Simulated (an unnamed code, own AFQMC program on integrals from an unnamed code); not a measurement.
**AlSiH4 (doublet): AFQMC on the coupled-cluster ladder at scale of all distances = 1.485, 6-31G**

How near does AFQMC come to the top of the ladder for AlSiH4 (doublet)?

Computed with the unnamed code, Gaussian basis, and an in-house AFQMC program on its integrals; all values are calculated. Level: 6-31G, frozen cores.

Plan: PBE (unrestricted); r2SCAN (unrestricted); PBE0 (unrestricted); B3LYP (unrestricted); wB97M-V (unrestricted); B2PLYP (unrestricted); CCSD(T) on ROHF; CCSDT(Q) on ROHF; Phaseless AFQMC, CISD trial on ROHF; Phaseless AFQMC, CISD trial on ROHF; Phaseless AFQMC, CISD trial on ROHF; CCSD(T) on UHF; CCSDT(Q) on UHF; Phaseless AFQMC, CISD trial on UHF; Phaseless AFQMC, CISD trial on UHF; Phaseless AFQMC, single-determinant trial on UHF.

9 further runs of the same task are left out: 9 that didn't finish.

**1. The system**

The geometry derives from a PBE0/def2-TZVP stationary point (not a proven minimum). All distances are scaled together.

6 atoms, charge 0, spin multiplicity 2.

Atoms are counted from 1 here; the program's logs count them from 0.

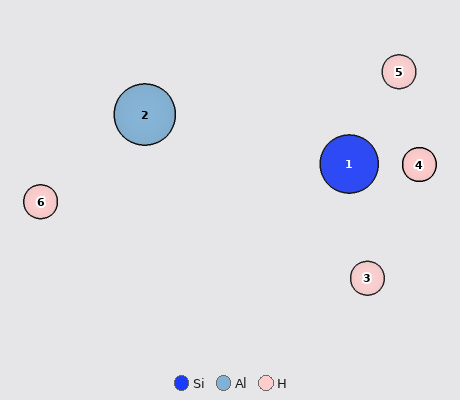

The structure; silicon blue, aluminium light blue, hydrogen pink; atoms are numbered from 1 in the order of the file.

**2. PBE (unrestricted)**

in.yaml

```yaml
crystal:
  periodic: [false, false, false]
  atoms:
    - {symbol: Si, position_ang: [0.000000, 0.073229, 1.720299]}
    - {symbol: Al, position_ang: [0.000000, -0.150298, -1.951048]}
    - {symbol: H, position_ang: [0.000000, 2.124201, 2.559124]}
    - {symbol: H, position_ang: [1.780372, -0.978380, 2.515688]}
    - {symbol: H, position_ang: [-1.780372, -0.978380, 2.515688]}
    - {symbol: H, position_ang: [0.000000, 1.815404, -3.297768]}
basis:
  gaussian: {orbitals: 6-31G}
magnetization: {spin_polarized: true, initial_magnetization: 1}
hamiltonian: {xc: {name: PBE}}
output: {orbitals: {seedname: orbitals}}
```

Run with:

```
dft run in.yaml --threads 1 --pin off --events-out ev --progress --plain --max-ram 1382MiB
```

The log of the run:

```text
Functional definition: PBE
  name "PBE"
  cite "Perdew, Burke & Ernzerhof, Phys. Rev. Lett. 77, 3865 (1996) doi:10.1103/PhysRevLett.77.3865"
  parent pbe
  parameter kappa = 0.804
  parameter beta = 0.06672455060314922
  exchange = pbe_x(kappa = kappa, mu = beta*pi^2/3)
  correlation = pbe_c(beta = beta)
406 factors; integrals over basis functions are off by at most 1.7e-4 eV
mean field evaluation 1: about -14519.8615 eV, gradient 1.0e1 eV
mean field evaluation 2: about -14512.0143 eV, gradient 2.3e1 eV
mean field evaluation 4: about -14521.4596 eV, gradient 2.0e0 eV
mean field evaluation 8: about -14521.5207 eV, gradient 1.9e-1 eV
mean field evaluation 16: about -14521.5214 eV, gradient 8.0e-4 eV
mean field evaluation 32: about -14519.6061 eV, gradient 1.2e-1 eV
mean field evaluation 64: about -14519.6899 eV, gradient 8.6e-5 eV
mean field evaluation 96: about -14519.8749 eV, gradient 2.3e0 eV
mean field -14521.52143647 eV, -533.6560697497 hartree, gradient 2.7e-5 eV, S^2 0.768258; 10 other end points of the search recorded, 0 dependent functions left out
reference -14521.52148087 eV, -533.6560713813 hartree; 16, 15 occupied and 18, 19 virtual orbitals, 406 factors
Total energy: -14521.52148087 eV, -533.6560713813 hartree
```

Wall time 5 s (1 thread of Arm Neoverse V2, shared host).

From the report: ⟨S²⟩ of the determinant 0.768 (pure doublet: 0.75).

**3. r2SCAN (unrestricted)**

Edit in.yaml of step 2 so:

```diff
@@ -12,3 +12,2 @@
 magnetization: {spin_polarized: true, initial_magnetization: 1}
-hamiltonian: {xc: {name: PBE}}
-output: {orbitals: {seedname: orbitals}}
+hamiltonian: {xc: {name: r2SCAN}}
```

The command is unchanged.

The log of the run, shortened:

```text
Functional definition: r2SCAN
  name "r2SCAN"
  cite "Furness, Kaplan, Ning, Perdew & Sun, J. Phys. Chem. Lett. 11, 8208 (2020) doi:10.1021/acs.jpclett.0c02405"
  cite "Furness, Kaplan, Ning, Perdew & Sun, J. Phys. Chem. Lett. 11, 9248 (2020) doi:10.1021/acs.jpclett.0c03077"
  parent r2scan
[...]
406 factors; integrals over basis functions are off by at most 1.7e-4 eV
[...]
mean field -14527.39020232 eV, -533.8717429167 hartree, gradient 5.5e-5 eV, S^2 0.818498; 11 other end points of the search recorded, 0 dependent functions left out
reference -14527.39021920 eV, -533.8717435368 hartree; 16, 15 occupied and 18, 19 virtual orbitals, 406 factors
Total energy: -14527.39021920 eV, -533.8717435368 hartree
```

Wall time 10 s (1 thread of Arm Neoverse V2, shared host).

From the report: ⟨S²⟩ of the determinant 0.818 (pure doublet: 0.75).

**4. PBE0 (unrestricted)**

Edit in.yaml of step 3 so:

```diff
@@ -12,2 +12,3 @@
 magnetization: {spin_polarized: true, initial_magnetization: 1}
-hamiltonian: {xc: {name: r2SCAN}}
+hamiltonian: {xc: {name: PBE0}}
+output: {orbitals: {seedname: orbitals}}
```

The command is unchanged.

The log of the run, shortened:

```text
Functional definition: PBE0
  name "PBE0"
  cite "Adamo & Barone, J. Chem. Phys. 110, 6158 (1999) doi:10.1063/1.478522"
  cite "Perdew, Burke & Ernzerhof, Phys. Rev. Lett. 77, 3865 (1996) doi:10.1103/PhysRevLett.77.3865"
  parent pbe
[...]
406 factors; integrals over basis functions are off by at most 1.7e-4 eV
[...]
mean field -14522.22764325 eV, -533.6820223699 hartree, gradient 2.6e-5 eV, S^2 0.830114; 4 other end points of the search recorded, 0 dependent functions left out
reference -14522.22767651 eV, -533.6820235925 hartree; 16, 15 occupied and 18, 19 virtual orbitals, 406 factors
Total energy: -14522.22767651 eV, -533.6820235925 hartree
```

Wall time 1.6 s (1 thread of Arm Neoverse V2, shared host).

From the report: ⟨S²⟩ of the determinant 0.830 (pure doublet: 0.75).

**5. B3LYP (unrestricted)**

Edit in.yaml of step 4 so:

```diff
@@ -12,3 +12,2 @@
 magnetization: {spin_polarized: true, initial_magnetization: 1}
-hamiltonian: {xc: {name: PBE0}}
-output: {orbitals: {seedname: orbitals}}
+hamiltonian: {xc: {name: B3LYP}}
```

The command is unchanged.

The log of the run, shortened:

```text
Functional definition: B3LYP
  name "B3LYP"
  cite "Stephens, Devlin, Chabalowski & Frisch, J. Phys. Chem. 98, 11623 (1994) doi:10.1021/j100096a001"
  cite "Becke, Phys. Rev. A 38, 3098 (1988) doi:10.1103/PhysRevA.38.3098"
  cite "Lee, Yang & Parr, Phys. Rev. B 37, 785 (1988) doi:10.1103/PhysRevB.37.785"
  cite "Vosko, Wilk & Nusair, Can. J. Phys. 58, 1200 (1980) doi:10.1139/p80-159"
[...]
406 factors; integrals over basis functions are off by at most 1.7e-4 eV
[...]
mean field -14530.47349479 eV, -533.9850518247 hartree, gradient 4.9e-5 eV, S^2 0.817560; 7 other end points of the search recorded, 0 dependent functions left out
reference -14530.47377827 eV, -533.9850622425 hartree; 16, 15 occupied and 18, 19 virtual orbitals, 406 factors
Total energy: -14530.47377827 eV, -533.9850622425 hartree
```

Wall time 3.2 s (1 thread of Arm Neoverse V2, shared host).

From the report: ⟨S²⟩ of the determinant 0.818 (pure doublet: 0.75).

**6. wB97M-V (unrestricted)**

Edit in.yaml of step 5 so:

```diff
@@ -12,2 +12,3 @@
 magnetization: {spin_polarized: true, initial_magnetization: 1}
-hamiltonian: {xc: {name: B3LYP}}
+hamiltonian: {xc: {name: wB97M-V}}
+output: {orbitals: {seedname: orbitals}}
```

Launched as before.

The log of the run, shortened:

```text
Functional definition: wB97M-V
  name "wB97M-V"
  cite "Mardirossian & Head-Gordon, J. Chem. Phys. 144, 214110 (2016) doi:10.1063/1.4952647"
  cite "Becke, J. Chem. Phys. 107, 8554 (1997) doi:10.1063/1.475007"
  cite "Vydrov & Van Voorhis, J. Chem. Phys. 133, 244103 (2010) doi:10.1063/1.3521275"
  # Of w^i u^j: cxij and so on, Table III.
[...]
  gx(w, u) = 1 - cx + cx01*u + cx10*w
  gss(w, u) = css00 + css04*u^4 + css10*w + css20*w^2 + css43*w^4*u^3
  gos(w, u) = cos00 + cos10*w + (cos20 + cos21*u)*w^2 + (cos60 + cos61*u)*w^6
[...]
      + integral(e_c_pw_mod_opposite_spin*gos(b97_w_opposite, b97_u_opposite)) + vv10(b, c)
406 factors; integrals over basis functions are off by at most 1.7e-4 eV
185 factors; integrals over basis functions are off by at most 1.1e-5 eV
[...]
mean field -14527.05357627 eV, -533.8593721373 hartree, gradient 5.0e-5 eV, S^2 0.819778; 5 other end points of the search recorded, 0 dependent functions left out
reference -14527.05362855 eV, -533.8593740585 hartree; 16, 15 occupied and 18, 19 virtual orbitals, 406 factors
Total energy: -14527.05362855 eV, -533.8593740585 hartree
```

Wall time 16 s (1 thread of Arm Neoverse V2, shared host).

From the report: ⟨S²⟩ of the determinant 0.820 (pure doublet: 0.75).

**7. B2PLYP (unrestricted)**

Edit in.yaml of step 6 so:

```diff
@@ -12,3 +12,3 @@
 magnetization: {spin_polarized: true, initial_magnetization: 1}
-hamiltonian: {xc: {name: wB97M-V}}
-output: {orbitals: {seedname: orbitals}}
+hamiltonian: {xc: {name: B2PLYP}}
+correlation: {electrons: outside_noble_gas}
```

The command is unchanged.

The log of the run, shortened:

```text
Functional definition: B2PLYP
  name "B2PLYP"
  cite "Grimme, J. Chem. Phys. 124, 034108 (2006) doi:10.1063/1.2148954"
  cite "Becke, Phys. Rev. A 38, 3098 (1988) doi:10.1103/PhysRevA.38.3098"
  cite "Lee, Yang & Parr, Phys. Rev. B 37, 785 (1988) doi:10.1103/PhysRevB.37.785"
[...]
406 factors; integrals over basis functions are off by at most 1.7e-4 eV
[...]
mean field -14519.99641842 eV, -533.6000263700 hartree, gradient 3.3e-6 eV, S^2 1.072372; 6 other end points of the search recorded, 0 dependent functions left out
10 core orbitals not correlated: weight in the atoms' cores, before any rotation towards them, 1.000 or more for the frozen orbitals, at most 0.000 for the correlated occupied ones
reference -14519.99659798 eV, -533.6000329686 hartree; 6, 5 occupied and 18, 19 virtual orbitals, 406 factors
second order -3.82822840 eV of doubles, -0.00000000 eV of singles
Total energy: -14521.03021965 eV, -533.6380178643 hartree
```

Wall time 2.9 s (1 thread of Arm Neoverse V2, shared host).

From the report: ⟨S²⟩ of the determinant 1.072 (pure doublet: 0.75).

**8. CCSD(T) on ROHF**

Edit in.yaml of step 7 so:

```diff
@@ -11,4 +11,3 @@
   gaussian: {orbitals: 6-31G}
-magnetization: {spin_polarized: true, initial_magnetization: 1}
-hamiltonian: {xc: {name: B2PLYP}}
-correlation: {electrons: outside_noble_gas}
+magnetization: {spin_polarized: false, initial_magnetization: 1}
+correlation: {method: ccsd_t, electrons: outside_noble_gas, hamiltonian_folder: ham}
```

The command is unchanged.

The log of the run, shortened:

```text
Functional definition: HF
  name "HF"
  cite "Fock, Z. Phys. 61, 126 (1930) doi:10.1007/BF01340294"
  parent pbe
[...]
406 factors; integrals over basis functions are off by at most 1.7e-4 eV
[...]
mean field -14496.47827629 eV, -532.7357505877 hartree, gradient 6.6e-6 eV, S^2 0.750000; 9 other end points of the search recorded, 0 dependent functions left out
[...]
determinant -14496.47827629 eV, -532.7357505877 hartree, with singles and doubles -14501.57287447 eV, -532.9229736177 hartree
determinant -14496.26939044 eV, -532.7280741743 hartree, with singles and doubles -14501.23449005 eV, -532.9105382194 hartree
determinant -14496.00371404 eV, -532.7183107466 hartree, with singles and doubles -14501.43377505 eV, -532.9178618083 hartree
determinant -14494.37498853 eV, -532.6584561883 hartree, with singles and doubles -14499.96268654 eV, -532.8638003027 hartree
[...]
determinant -14496.47827629 eV, -532.7357505877 hartree, with singles and doubles -14501.57538746 eV, -532.9230659683 hartree
determinant -14496.26939044 eV, -532.7280741743 hartree, with singles and doubles -14501.40334335 eV, -532.9167434640 hartree
determinant -14496.00371404 eV, -532.7183107466 hartree, with singles and doubles -14501.52577745 eV, -532.9212428340 hartree
unrestricted determinant -14497.38569214 eV, -532.7690975051 hartree, S^2 1.9332
10 core orbitals not correlated: weight in the atoms' cores, before any rotation towards them, 1.000 or more for the frozen orbitals, at most 0.000 for the correlated occupied ones
reference -14496.47827629 eV, -532.7357505877 hartree; 6, 5 occupied and 18, 19 virtual orbitals, 406 factors
second order -3.14774336 eV of doubles, -0.05378176 eV of singles
cycle   1  -5.09711373 eV  change   -2.6e-6 eV  update   4.6e-6
perturbative correction -0.17067499 eV, -0.0062721901 hartree
Total energy: -14501.74606501 eV, -532.9293382526 hartree
```

Wall time 3 s (1 thread of Arm Neoverse V2, shared host).

From the report: correlation -5.2678 eV; T1 0.050; largest double amplitude 0.12.

This run also writes the integrals to the folder ham.

**9. CCSDT(Q) on ROHF**

Edit in.yaml of step 8 so:

```diff
@@ -12,2 +12,2 @@
 magnetization: {spin_polarized: false, initial_magnetization: 1}
-correlation: {method: ccsd_t, electrons: outside_noble_gas, hamiltonian_folder: ham}
+correlation: {method: ccsdt_q, electrons: outside_noble_gas}
```

Same command.

The log of the run, shortened:

```text
Functional definition: HF
  name "HF"
  cite "Fock, Z. Phys. 61, 126 (1930) doi:10.1007/BF01340294"
  parent pbe
[...]
720 factors; integrals over basis functions are off by at most 8.7e-8 eV
[...]
mean field -14496.47837371 eV, -532.7357541677 hartree, gradient 7.8e-6 eV, S^2 0.750000; 9 other end points of the search recorded, 0 dependent functions left out
[...]
determinant -14496.47837371 eV, -532.7357541677 hartree, with singles and doubles -14501.57294461 eV, -532.9229761954 hartree
determinant -14496.26954317 eV, -532.7280797870 hartree, with singles and doubles -14501.23455954 eV, -532.9105407731 hartree
determinant -14496.00384550 eV, -532.7183155780 hartree, with singles and doubles -14501.43385307 eV, -532.9178646753 hartree
determinant -14494.37508443 eV, -532.6584597125 hartree, with singles and doubles -14499.96277909 eV, -532.8638037036 hartree
[...]
determinant -14496.47837371 eV, -532.7357541677 hartree, with singles and doubles -14501.57545807 eV, -532.9230685630 hartree
determinant -14496.26954317 eV, -532.7280797870 hartree, with singles and doubles -14501.40341203 eV, -532.9167459878 hartree
determinant -14496.00384550 eV, -532.7183155780 hartree, with singles and doubles -14501.52584559 eV, -532.9212453384 hartree
unrestricted determinant -14497.38580191 eV, -532.7691015393 hartree, S^2 1.9332
10 core orbitals not correlated: weight in the atoms' cores, before any rotation towards them, 1.000 or more for the frozen orbitals, at most 0.000 for the correlated occupied ones
reference -14496.47837371 eV, -532.7357541677 hartree; 6, 5 occupied and 18, 19 virtual orbitals, 720 factors
second order -3.14782001 eV of doubles, -0.05378336 eV of singles
cycle   1  -4.21585334 eV  change    -1.0e0 eV  update   1.5e-1
[...]
cycle  26  -5.35667598 eV  change    8.4e-7 eV  update   9.6e-7
perturbative correction -0.00847347 eV, -0.0003113944 hartree
Total energy: -14501.84352316 eV, -532.9329197736 hartree
```

Run time: 8.5 s. Hardware: 1 thread of Arm Neoverse V2, shared host.

From the report: correlation -5.3651 eV; T1 0.059; largest double amplitude 0.12.

**10. Phaseless AFQMC, CISD trial on ROHF**

It reads the integrals that the CCSD(T) run on this determinant wrote.

Run with:

```
afqmc ham --method phaseless --trial cisd --walkers 80 --populations 1 --least-time 40 --time-step 0.005 --steps-per-block 50 --equilibration-blocks 40 --max-blocks 300 --target-error 0.0008 --factor-cut 1e-05 --start spin_pure --seed 6084 --release-times 0.24,0.51,0.99,1.62,2.4 --release-step 0.03 --release-every 4 --taylor-order 6
```

The log of the run:

```text
orbitals 24  electrons 6 5  factors 145 of 406
reference energy -532.73575059 Eh
CCSD correlation -0.18731561 Eh in 20 cycles, weight of the determinant in the CISD state 0.7239
energy of the start -532.923066 Eh
 block  time / (1/Eh)  mean weight  energy / Eh
     1     0.250  1.0000  -532.918839
     2     0.500  1.0014  -532.916793
     3     0.750  0.9999  -532.916352
     4     1.000  0.9993  -532.916681
     5     1.250  1.0010  -532.917846
     6     1.500  1.0006  -532.919282
     7     1.750  1.0005  -532.921951
     8     2.000  0.9998  -532.921683
     9     2.250  1.0003  -532.925676
    10     2.500  1.0000  -532.926077
    11     2.750  0.9998  -532.925621
    16     4.000  0.9993  -532.924759
    21     5.250  1.0001  -532.922752
    26     6.500  0.9994  -532.924675
    31     7.750  0.9978  -532.922156
    36     9.000  1.0004  -532.929111
    41    10.250  0.9997  -532.926452
    46    11.500  1.0003  -532.932245
    51    12.750  1.0001  -532.921059
    56    14.000  0.9999  -532.922193
    61    15.250  0.9992  -532.927530
    66    16.500  1.0011  -532.932635
    71    17.750  1.0010  -532.928332
    76    19.000  0.9994  -532.947777
    81    20.250  1.0005  -532.937024
    86    21.500  0.9994  -532.929343
    91    22.750  0.9999  -532.927424
    96    24.000  1.0015  -532.922636
   101    25.250  0.9988  -532.928850
   106    26.500  0.9993  -532.921747
   111    27.750  0.9996  -532.919314
   116    29.000  0.9996  -532.927298
   121    30.250  0.9997  -532.925761
   126    31.500  1.0004  -532.927733
   131    32.750  1.0005  -532.924468
   136    34.000  1.0001  -532.926609
   141    35.250  0.9998  -532.919279
   146    36.500  1.0008  -532.933402
   151    37.750  1.0003  -532.933612
   156    39.000  1.0011  -532.920355
   161    40.250  1.0008  -532.922158
   166    41.500  1.0023  -532.927429
   171    42.750  1.0020  -532.930221
   176    44.000  1.0015  -532.926082
   181    45.250  0.9996  -532.938201
   186    46.500  1.0012  -532.926920
   191    47.750  0.9993  -532.930548
   196    49.000  0.9992  -532.936475
blocks merged  error / Eh  count
     1  0.000439  160
     2  0.000568  80
     4  0.000657  40
     8  0.000785  20
    16  0.000742  10
released: time / (1/Eh)  energy / Eh  error  mean overlap
  0.24  -532.930841  0.001285  1.0147
  0.51  -532.930242  0.000740  1.0107
  0.99  -532.930741  0.000996  0.9946
  1.62  -532.931680  0.000847  1.0107
  2.40  -532.930850  0.001376  1.0329
energy -532.928871 +/- 0.000785 Eh
```

Energy -14501.7334 ± 0.0214 eV. Caveats: constraint bias not in the error.

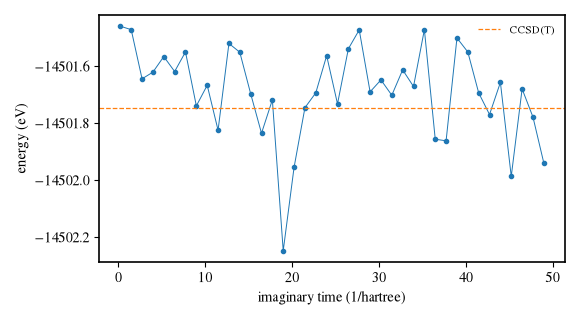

Block energies along the walk.

**11. Phaseless AFQMC, CISD trial on ROHF (settings varied)**

It reads the integrals that the CCSD(T) run on this determinant wrote.

Run with:

```
afqmc ham --method phaseless --trial cisd --walkers 80 --populations 1 --least-time 40 --time-step 0.005 --steps-per-block 25 --equilibration-blocks 80 --max-blocks 160 --target-error 0.0016 --factor-cut 1e-05 --start determinant --seed 9700 --taylor-order 6
```

The log of the run:

```text
orbitals 24  electrons 6 5  factors 145 of 406
reference energy -532.73575059 Eh
CCSD correlation -0.18731561 Eh in 20 cycles, weight of the determinant in the CISD state 0.7239
energy of the start -532.923066 Eh
 block  time / (1/Eh)  mean weight  energy / Eh
     1     0.125  0.9994  -532.920343
     2     0.250  0.9993  -532.918746
     3     0.375  0.9997  -532.917908
     4     0.500  0.9999  -532.916994
     5     0.625  0.9993  -532.916716
     6     0.750  0.9998  -532.916583
     7     0.875  1.0006  -532.916778
     8     1.000  0.9995  -532.917335
     9     1.125  1.0003  -532.918189
    10     1.250  1.0003  -532.920006
    13     1.625  1.0003  -532.921074
    19     2.375  1.0002  -532.921827
    25     3.125  1.0013  -532.928663
    31     3.875  1.0007  -532.926161
    37     4.625  0.9997  -532.922527
    43     5.375  0.9988  -532.925969
    49     6.125  0.9987  -532.923725
    55     6.875  0.9994  -532.923530
    61     7.625  1.0005  -532.925621
    67     8.375  0.9994  -532.925146
    73     9.125  0.9987  -532.925266
    79     9.875  1.0008  -532.925023
    85    10.625  1.0001  -532.919161
    91    11.375  0.9998  -532.929148
    97    12.125  0.9995  -532.928732
   103    12.875  1.0001  -532.925829
   109    13.625  0.9998  -532.925326
   115    14.375  0.9985  -532.931242
   121    15.125  1.0005  -532.923778
   127    15.875  1.0009  -532.927615
   133    16.625  0.9991  -532.923902
   139    17.375  1.0016  -532.928657
   145    18.125  1.0007  -532.925597
   151    18.875  0.9992  -532.931064
   157    19.625  1.0004  -532.929520
   163    20.375  0.9988  -532.923872
   169    21.125  1.0006  -532.938405
   175    21.875  1.0011  -532.934303
   181    22.625  0.9995  -532.931191
   187    23.375  1.0026  -532.928830
   193    24.125  0.9994  -532.932568
   199    24.875  1.0001  -532.919817
   205    25.625  1.0006  -532.925149
   211    26.375  1.0003  -532.920363
   217    27.125  1.0002  -532.922761
   223    27.875  0.9994  -532.924731
   229    28.625  1.0008  -532.926926
   235    29.375  0.9995  -532.926212
blocks merged  error / Eh  count
     1  0.000394  160
     2  0.000529  80
     4  0.000684  40
     8  0.000815  20
    16  0.000909  10
energy -532.927343 +/- 0.000815 Eh
```

Energy -14501.6918 ± 0.0222 eV. The run doesn't count as converged. Caveats: constraint bias not in the error; error not settled.

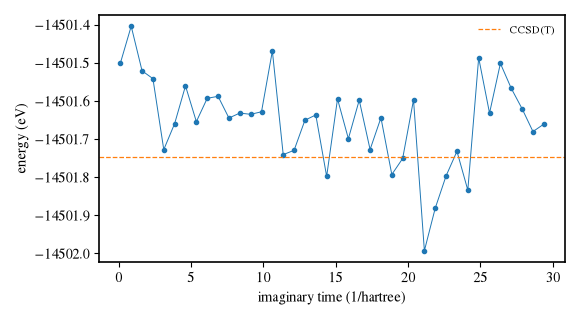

Block energies along the walk.

(Continued in part 2 of 2.)
